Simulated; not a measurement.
C6H14: molecular dynamics (part 1 of 4)

The run: molecular dynamics of C6H14, SMILES CCC(C)(C)C. Method and program: UKS BLYP-d4/6-31G*.

The geometry comes from this level: PBE0-D4/def2-TZVP. Figures and captions count atoms from 1; the log counts them from 0 in places.

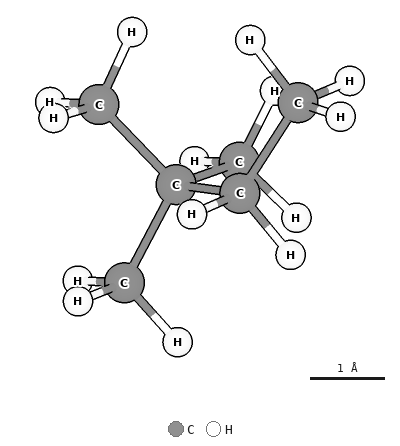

Figure 1. The input geometry (ball-and-stick view, seen at a tilt).

## Summary

| quantity | value |
| --- | --- |
| outcome | finished |
| mean temperature over the second half | 635 K |
| trajectory | 50 steps, 50 fs |
| ensemble | nvt_langevin |
| temperature in the input | 1000 K |
| time step | 1 fs |
| potential energy (last step) | −6445.2177 eV |
| mean-field energy (last step) | −6444.2655 eV |
| dispersion energy (last step) | −0.9522 eV |
| SCF solution under orbital rotations (last step) | stable |
| largest force (length of the vector) (last step) | 5.100 eV/Å |
| dipole moment (last step) | 0.30 D |
| hardware | 2 CPU threads, shared host |
| wall time | 3 min (CPU time 5.9 min) |
| peak memory | 0.89 GiB |

## Remarks

So short a trajectory is not equilibrated. The logged temperature at the start can lie below the typed one, since it is counted over all degrees of freedom. The temperature stays far from the 1000 K of the thermostat over the second half: the run isn't equilibrated.

## The input
```yaml
crystal:
  periodic: [false, false, false]
  atoms:
    - {symbol: C, position_ang: [-0.711048, -1.415499, -1.462445]}
    - {symbol: C, position_ang: [0.088829, -0.153084, -1.187278]}
    - {symbol: C, position_ang: [0.159761, 0.305602, 0.277052]}
    - {symbol: C, position_ang: [0.818887, -0.762029, 1.146436]}
    - {symbol: C, position_ang: [-1.235348, 0.611931, 0.815522]}
    - {symbol: C, position_ang: [1.001736, 1.577626, 0.331569]}
    - {symbol: H, position_ang: [-1.757381, -1.307703, -1.167602]}
    - {symbol: H, position_ang: [-0.697500, -1.651342, -2.529027]}
    - {symbol: H, position_ang: [-0.302928, -2.280163, -0.934091]}
    - {symbol: H, position_ang: [1.114993, -0.294054, -1.547398]}
    - {symbol: H, position_ang: [-0.327483, 0.670534, -1.779650]}
    - {symbol: H, position_ang: [0.225924, -1.678742, 1.182687]}
    - {symbol: H, position_ang: [1.813317, -1.017667, 0.768631]}
    - {symbol: H, position_ang: [0.933781, -0.404777, 2.173655]}
    - {symbol: H, position_ang: [-1.863471, -0.281252, 0.846619]}
    - {symbol: H, position_ang: [-1.740526, 1.358758, 0.195831]}
    - {symbol: H, position_ang: [-1.176656, 1.007346, 1.833470]}
    - {symbol: H, position_ang: [0.556395, 2.369743, -0.277374]}
    - {symbol: H, position_ang: [1.085599, 1.949311, 1.356659]}
    - {symbol: H, position_ang: [2.013117, 1.395470, -0.043287]}
basis:
  gaussian: {orbitals: "6-31G*"}
magnetization: {spin_polarized: true, initial_magnetization: 0}
hamiltonian: {xc: {name: BLYP}, dispersion: d4}
md: {timestep: 1 fs, n_steps: 50, ensemble: nvt_langevin, temperature: 1000, initial_velocities: maxwell_boltzmann, friction: 0.01, seed: 21}
```

Command:
```bash
dft run in.yaml --threads 2 --pin off --events-out ev --progress --plain --max-ram 31744MiB --backend cpu
```

## What the program printed
```
Functional definition: BLYP
  name "BLYP"
  cite "Becke, Phys. Rev. A 38, 3098 (1988) doi:10.1103/PhysRevA.38.3098"
  cite "Lee, Yang & Parr, Phys. Rev. B 37, 785 (1988) doi:10.1103/PhysRevB.37.785"
  parameter beta = 0.0042
  parameter a = 0.04918
  parameter b = 0.132
  parameter c = 0.2533
  parameter d = 0.349
  exchange = b88_x(beta = beta)
  correlation = lyp_c(a = a, b = b, c = c, d = d)
1626 factors; their error is unknown
mean field evaluation 1: about -6428.2564 eV, gradient 6.1e1 eV
mean field evaluation 2: about -6402.5981 eV, gradient 9.0e1 eV
mean field evaluation 4: about -6446.3949 eV, gradient 5.3e0 eV
mean field evaluation 8: about -6446.5163 eV, gradient 5.8e-2 eV
mean field evaluation 16: about -6446.4026 eV, gradient 1.4e-4 eV
mean field -6446.40256632 eV, -236.9009247838 hartree, gradient 4.1e-5 eV, S^2 0.000000; 0 other end points of the search recorded, 0 dependent functions left out
the calculation of the forces begins
reference -6446.40288126 eV, -236.9009363575 hartree; 25, 25 occupied and 93, 93 virtual orbitals, 1626 factors
md step     0: t =     0.00 fs  T =   950.0 K  F+E_penalty+E_count = -6447.36700727 eV  E_kin = 2.455940 eV  (30 SCF iters)
these checks for a lower state are left out or cut short: starts, cluster_reference, orbital_swaps, neighbouring_geometries, increment
1626 factors; their error is unknown
mean field -6446.07839918 eV, -236.8890118609 hartree, gradient 2.0e-5 eV, S^2 0.000000; 0 other end points of the search recorded, 0 dependent functions left out
the calculation of the forces begins
reference -6446.07871463 eV, -236.8890234535 hartree; 25, 25 occupied and 93, 93 virtual orbitals, 1626 factors
md step     1: t =     1.00 fs  T =   941.5 K  F+E_penalty+E_count = -6447.04144585 eV  E_kin = 2.433843 eV  (30 SCF iters, 5 dispersion substeps)
[... from here on the SCF iterations and repeated set-up lines of each step are left out, up to the last step ...]
md step     2: t =     2.00 fs  T =   689.4 K  F+E_penalty+E_count = -6446.34063966 eV  E_kin = 1.782356 eV  (30 SCF iters, 5 dispersion substeps)
md step     3: t =     3.00 fs  T =   499.8 K  F+E_penalty+E_count = -6445.76693292 eV  E_kin = 1.292186 eV  (31 SCF iters, 5 dispersion substeps)
md step     4: t =     4.00 fs  T =   413.5 K  F+E_penalty+E_count = -6445.46265368 eV  E_kin = 1.068916 eV  (31 SCF iters, 5 dispersion substeps)
md step     5: t =     5.00 fs  T =   372.8 K  F+E_penalty+E_count = -6445.35969563 eV  E_kin = 0.963740 eV  (30 SCF iters, 5 dispersion substeps)
md step     6: t =     6.00 fs  T =   401.3 K  F+E_penalty+E_count = -6445.39704130 eV  E_kin = 1.037474 eV  (30 SCF iters, 5 dispersion substeps)
md step     7: t =     7.00 fs  T =   487.9 K  F+E_penalty+E_count = -6445.52710299 eV  E_kin = 1.261376 eV  (30 SCF iters, 5 dispersion substeps)
md step     8: t =     8.00 fs  T =   516.6 K  F+E_penalty+E_count = -6445.63583062 eV  E_kin = 1.335504 eV  (30 SCF iters, 5 dispersion substeps)
md step     9: t =     9.00 fs  T =   545.4 K  F+E_penalty+E_count = -6445.62570714 eV  E_kin = 1.409905 eV  (30 SCF iters, 5 dispersion substeps)
md step    10: t =    10.00 fs  T =   612.0 K  F+E_penalty+E_count = -6445.71184725 eV  E_kin = 1.582178 eV  (29 SCF iters, 5 dispersion substeps)
md step    11: t =    11.00 fs  T =   824.8 K  F+E_penalty+E_count = -6446.34021432 eV  E_kin = 2.132235 eV  (30 SCF iters, 5 dispersion substeps)
md step    12: t =    12.00 fs  T =   887.0 K  F+E_penalty+E_count = -6446.69075984 eV  E_kin = 2.293013 eV  (30 SCF iters, 5 dispersion substeps)
md step    13: t =    13.00 fs  T =   810.5 K  F+E_penalty+E_count = -6446.43326902 eV  E_kin = 2.095318 eV  (31 SCF iters, 5 dispersion substeps)
md step    14: t =    14.00 fs  T =   705.3 K  F+E_penalty+E_count = -6446.06277790 eV  E_kin = 1.823397 eV  (31 SCF iters, 5 dispersion substeps)
md step    15: t =    15.00 fs  T =   656.9 K  F+E_penalty+E_count = -6445.80745040 eV  E_kin = 1.698278 eV  (31 SCF iters, 5 dispersion substeps)
md step    16: t =    16.00 fs  T =   615.4 K  F+E_penalty+E_count = -6445.62306015 eV  E_kin = 1.590913 eV  (31 SCF iters, 5 dispersion substeps)
md step    17: t =    17.00 fs  T =   580.6 K  F+E_penalty+E_count = -6445.53894278 eV  E_kin = 1.500910 eV  (31 SCF iters, 5 dispersion substeps)
md step    18: t =    18.00 fs  T =   613.2 K  F+E_penalty+E_count = -6445.60286789 eV  E_kin = 1.585300 eV  (30 SCF iters, 5 dispersion substeps)
md step    19: t =    19.00 fs  T =   685.3 K  F+E_penalty+E_count = -6445.78584825 eV  E_kin = 1.771544 eV  (32 SCF iters, 5 dispersion substeps)
md step    20: t =    20.00 fs  T =   769.0 K  F+E_penalty+E_count = -6445.95091667 eV  E_kin = 1.988102 eV  (31 SCF iters, 5 dispersion substeps)
md step    21: t =    21.00 fs  T =   639.8 K  F+E_penalty+E_count = -6445.80100267 eV  E_kin = 1.653902 eV  (31 SCF iters, 5 dispersion substeps)
md step    22: t =    22.00 fs  T =   547.1 K  F+E_penalty+E_count = -6445.50576123 eV  E_kin = 1.414348 eV  (31 SCF iters, 5 dispersion substeps)
md step    23: t =    23.00 fs  T =   617.5 K  F+E_penalty+E_count = -6445.81445221 eV  E_kin = 1.596327 eV  (31 SCF iters, 5 dispersion substeps)
md step    24: t =    24.00 fs  T =   731.1 K  F+E_penalty+E_count = -6446.13268014 eV  E_kin = 1.889999 eV  (31 SCF iters, 5 dispersion substeps)
md step    25: t =    25.00 fs  T =   757.4 K  F+E_penalty+E_count = -6446.04187826 eV  E_kin = 1.957915 eV  (31 SCF iters, 5 dispersion substeps)
md step    26: t =    26.00 fs  T =   651.9 K  F+E_penalty+E_count = -6445.74184102 eV  E_kin = 1.685325 eV  (31 SCF iters, 5 dispersion substeps)
md step    27: t =    27.00 fs  T =   545.9 K  F+E_penalty+E_count = -6445.48736374 eV  E_kin = 1.411177 eV  (31 SCF iters, 5 dispersion substeps)
md step    28: t =    28.00 fs  T =   524.4 K  F+E_penalty+E_count = -6445.38411735 eV  E_kin = 1.355747 eV  (32 SCF iters, 5 dispersion substeps)
md step    29: t =    29.00 fs  T =   560.9 K  F+E_penalty+E_count = -6445.39645684 eV  E_kin = 1.450105 eV  (32 SCF iters, 5 dispersion substeps)
md step    30: t =    30.00 fs  T =   570.4 K  F+E_penalty+E_count = -6445.50174016 eV  E_kin = 1.474477 eV  (31 SCF iters, 5 dispersion substeps)
md step    31: t =    31.00 fs  T =   688.9 K  F+E_penalty+E_count = -6445.69951755 eV  E_kin = 1.780908 eV  (31 SCF iters, 5 dispersion substeps)
md step    32: t =    32.00 fs  T =   712.1 K  F+E_penalty+E_count = -6445.84344394 eV  E_kin = 1.841008 eV  (31 SCF iters, 5 dispersion substeps)
md step    33: t =    33.00 fs  T =   627.8 K  F+E_penalty+E_count = -6445.67737961 eV  E_kin = 1.622969 eV  (32 SCF iters, 5 dispersion substeps)
md step    34: t =    34.00 fs  T =   508.5 K  F+E_penalty+E_count = -6445.40052521 eV  E_kin = 1.314562 eV  (32 SCF iters, 5 dispersion substeps)
md step    35: t =    35.00 fs  T =   504.3 K  F+E_penalty+E_count = -6445.59707777 eV  E_kin = 1.303614 eV  (33 SCF iters, 5 dispersion substeps)
md step    36: t =    36.00 fs  T =   590.8 K  F+E_penalty+E_count = -6445.78861597 eV  E_kin = 1.527317 eV  (32 SCF iters, 5 dispersion substeps)
md step    37: t =    37.00 fs  T =   575.5 K  F+E_penalty+E_count = -6445.72194930 eV  E_kin = 1.487716 eV  (32 SCF iters, 5 dispersion substeps)
md step    38: t =    38.00 fs  T =   514.0 K  F+E_penalty+E_count = -6445.54878830 eV  E_kin = 1.328786 eV  (31 SCF iters, 5 dispersion substeps)
md step    39: t =    39.00 fs  T =   481.7 K  F+E_penalty+E_count = -6445.46247668 eV  E_kin = 1.245322 eV  (32 SCF iters, 5 dispersion substeps)
md step    40: t =    40.00 fs  T =   510.2 K  F+E_penalty+E_count = -6445.56356324 eV  E_kin = 1.319069 eV  (32 SCF iters, 5 dispersion substeps)
md step    41: t =    41.00 fs  T =   625.4 K  F+E_penalty+E_count = -6445.76924095 eV  E_kin = 1.616742 eV  (31 SCF iters, 5 dispersion substeps)
md step    42: t =    42.00 fs  T =   699.9 K  F+E_penalty+E_count = -6445.99536537 eV  E_kin = 1.809445 eV  (31 SCF iters, 5 dispersion substeps)
md step    43: t =    43.00 fs  T =   816.1 K  F+E_penalty+E_count = -6446.21550232 eV  E_kin = 2.109760 eV  (31 SCF iters, 5 dispersion substeps)
md step    44: t =    44.00 fs  T =   875.7 K  F+E_penalty+E_count = -6446.24258208 eV  E_kin = 2.263971 eV  (29 SCF iters, 5 dispersion substeps)
md step    45: t =    45.00 fs  T =   795.2 K  F+E_penalty+E_count = -6445.89538593 eV  E_kin = 2.055716 eV  (30 SCF iters, 5 dispersion substeps)
md step    46: t =    46.00 fs  T =   755.9 K  F+E_penalty+E_count = -6445.78161712 eV  E_kin = 1.954028 eV  (31 SCF iters, 5 dispersion substeps)
md step    47: t =    47.00 fs  T =   735.0 K  F+E_penalty+E_count = -6445.92902687 eV  E_kin = 1.900174 eV  (29 SCF iters, 5 dispersion substeps)
md step    48: t =    48.00 fs  T =   717.7 K  F+E_penalty+E_count = -6445.82804676 eV  E_kin = 1.855338 eV  (30 SCF iters, 5 dispersion substeps)
md step    49: t =    49.00 fs  T =   615.5 K  F+E_penalty+E_count = -6445.50576135 eV  E_kin = 1.591163 eV  (30 SCF iters, 5 dispersion substeps)
these checks for a lower state are left out or cut short: starts, cluster_reference, orbital_swaps, neighbouring_geometries, increment
1626 factors; their error is unknown
mean field -6444.26520301 eV, -236.8223781308 hartree, gradient 2.3e-5 eV, S^2 0.000000; 0 other end points of the search recorded, 0 dependent functions left out
the calculation of the forces begins
reference -6444.26552808 eV, -236.8223900770 hartree; 25, 25 occupied and 93, 93 virtual orbitals, 1626 factors
1626 factors; their error is unknown
mean field evaluation 416: about -6444.2415 eV, gradient 5.7e0 eV
mean field -6444.26520301 eV, -236.8223781308 hartree, gradient 2.9e-5 eV, S^2 0.000000; 1 other end points of the search recorded, 0 dependent functions left out
the calculation of the forces begins
reference -6444.26552808 eV, -236.8223900770 hartree; 25, 25 occupied and 93, 93 virtual orbitals, 1626 factors
md step    50: t =    50.00 fs  T =   543.8 K  F+E_penalty+E_count = -6445.21739721 eV  E_kin = 1.405850 eV  (33 SCF iters, 5 dispersion substeps)
```

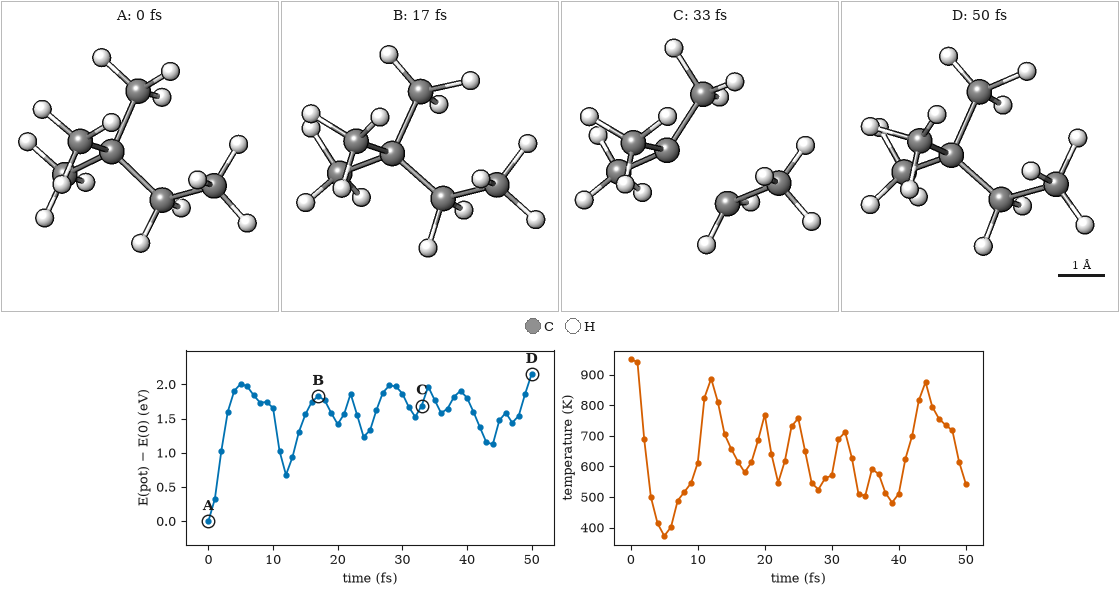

Figure 2. Frames of the molecular dynamics (ball-and-stick, seen at a tilt) above the curves, on which the letters mark them. The trajectory kept here has 51 frames over 50 fs. The temperature starts at 950 K, ranges from 373 to 950 K and averages 635 K over the second half. The potential energy ends 2.150 eV above its first value. After an unweighted best fit of the last frame on the first, the root-mean-square displacement is 0.27 Å, and H19 has moved furthest (0.52 Å).

```
Total energy: -6445.21772228 eV, -236.8573825682 hartree
Atom 0 at    -0.979462    -1.456510    -1.314876 Å, force    -1.948445     0.365226     2.200802 eV/Å
Atom 1 at    -0.115938    -0.197100    -1.125772 Å, force     1.071341    -0.478685    -4.059014 eV/Å
Atom 2 at     0.105593     0.346401     0.219874 Å, force    -2.017856    -2.491747     3.965595 eV/Å
Atom 3 at     0.652190    -0.805392     1.143453 Å, force     0.939713    -3.770012    -2.930195 eV/Å
Atom 4 at    -1.301244     0.760683     0.904333 Å, force     0.380174     3.613604    -0.787935 eV/Å
Atom 5 at     1.083256     1.477302     0.290696 Å, force     2.750047     2.153431     1.142697 eV/Å
Atom 6 at    -1.908970    -1.140431    -0.741960 Å, force     0.124496    -0.635258    -0.613979 eV/Å
Atom 7 at    -1.348724    -1.631141    -2.370990 Å, force     0.916431    -0.307572     0.924090 eV/Å
Atom 8 at    -0.617204    -2.323305    -0.647835 Å, force    -0.243574     0.638647    -1.741999 eV/Å
Atom 9 at     0.906671    -0.502527    -1.533082 Å, force    -0.650136     0.745747     0.024063 eV/Å
Atom 10 at    -0.569242     0.598049    -1.835878 Å, force     0.791746    -0.705826     0.830967 eV/Å
Atom 11 at     0.104567    -1.961677     1.112266 Å, force     0.816973     3.395801     0.451729 eV/Å
Atom 12 at     1.608580    -1.092355     0.588753 Å, force    -0.354749     0.055486     0.739758 eV/Å
Atom 13 at     0.978395    -0.544137     2.123196 Å, force    -0.224961     0.419415     1.208152 eV/Å
Atom 14 at    -2.142192     0.124371     1.304987 Å, force     1.320934    -0.152005    -0.401998 eV/Å
Atom 15 at    -1.737499     1.421939     0.088225 Å, force    -0.333155    -0.568628     0.580902 eV/Å
Atom 16 at    -1.029935     1.594672     1.656253 Å, force    -0.495493    -1.374789    -0.296242 eV/Å
Atom 17 at     0.562129     2.439026     0.023285 Å, force     0.410791    -0.325020     0.579026 eV/Å
Atom 18 at     1.676936     1.545668     1.370788 Å, force    -1.902730     0.141257    -2.141903 eV/Å
Atom 19 at     2.009952     1.487098    -0.397025 Å, force    -1.351550    -0.719072     0.325484 eV/Å
Dipole moment:     0.017649     0.059154    -0.010905 e Å
```

## Trajectory as extended XYZ (Å, eV, eV/Å), 40 of the 51 frames kept, from step=0 to step=50
```
20
Properties=species:S:1:pos:R:3:forces:R:3 step=0 time_fs=0.0 energy=-6447.36701 temperature=950.0
C    -0.7110   -1.4155   -1.4624   -0.1026  -0.1720  -0.0774
C     0.0888   -0.1531   -1.1873    0.0910   0.0953  -0.1683
C     0.1598    0.3056    0.2771   -0.0065  -0.0107  -0.0043
C     0.8189   -0.7620    1.1464    0.0947  -0.1624   0.1408
C    -1.2353    0.6119    0.8155   -0.2121   0.0429   0.0916
C     1.0017    1.5776    0.3316    0.1311   0.2009   0.0206
H    -1.7574   -1.3077   -1.1676   -0.3340   0.0096   0.0907
H    -0.6975   -1.6513   -2.5290   -0.0081  -0.0970  -0.3530
H    -0.3029   -2.2802   -0.9341    0.1085  -0.2862   0.1619
H     1.1150   -0.2941   -1.5474    0.3160  -0.0469  -0.1466
H    -0.3275    0.6705   -1.7796   -0.1236   0.2472  -0.2174
H     0.2259   -1.6787    1.1827   -0.1585  -0.3042   0.0328
H     1.8133   -1.0177    0.7686    0.3191  -0.1055  -0.0964
H     0.9338   -0.4048    2.1737    0.0527   0.0825   0.3369
H    -1.8635   -0.2813    0.8466   -0.2266  -0.2586   0.0219
H    -1.7405    1.3588    0.1958   -0.1890   0.2342  -0.1782
H    -1.1767    1.0073    1.8335   -0.0176   0.1295   0.3255
H     0.5564    2.3697   -0.2774   -0.1154   0.2753  -0.1852
H     1.0856    1.9493    1.3567    0.0490   0.1496   0.3172
H     2.0131    1.3955   -0.0433    0.3317  -0.0236  -0.1132
20
Properties=species:S:1:pos:R:3:forces:R:3 step=1 time_fs=1.0 energy=-6447.04145 temperature=941.5
C    -0.7135   -1.4165   -1.4581   -0.3677   0.7830  -0.6443
C     0.0923   -0.1678   -1.1883   -0.4015   1.2736  -0.1481
C     0.1517    0.3039    0.2774    0.4542  -0.0287  -0.3288
C     0.8199   -0.7616    1.1359   -1.7128  -2.1748   0.6900
C    -1.2272    0.6319    0.8151   -0.8734  -1.9071  -0.6991
C     0.9957    1.5709    0.3324    1.1034   1.5078   0.4869
H    -1.7643   -1.3122   -1.1952   -0.4194   0.0634   0.2826
H    -0.6952   -1.6132   -2.5240    0.0669  -0.3670  -0.6214
H    -0.2963   -2.2345   -0.9347    0.4491  -1.4329   0.6593
H     1.1368   -0.3073   -1.5067    0.0306   0.0503  -0.3694
H    -0.3739    0.6873   -1.7566    0.5350  -0.4507  -0.0101
H     0.1951   -1.7763    1.2077    1.0469   1.8319  -0.2418
H     1.8113   -1.0265    0.8206    0.8790  -0.2091  -0.5841
H     0.9201   -0.4217    2.1577   -0.0143   0.2595   0.7756
H    -1.8414   -0.3181    0.8349    0.2139   0.7779   0.0952
H    -1.7565    1.3605    0.2150   -0.2728   0.4657  -0.4705
H    -1.1616    0.9990    1.8048    0.0129   0.5477   1.5467
H     0.5611    2.4155   -0.2643    0.0187  -0.4416   0.2815
H     1.1300    1.9530    1.3936   -0.2836  -0.3008  -0.7438
H     2.0432    1.4537   -0.0494   -0.4651  -0.2482   0.0438
```

Hardware used: 2 threads of AMD EPYC 7R13. The machine was shared with other jobs. The program was a development build.
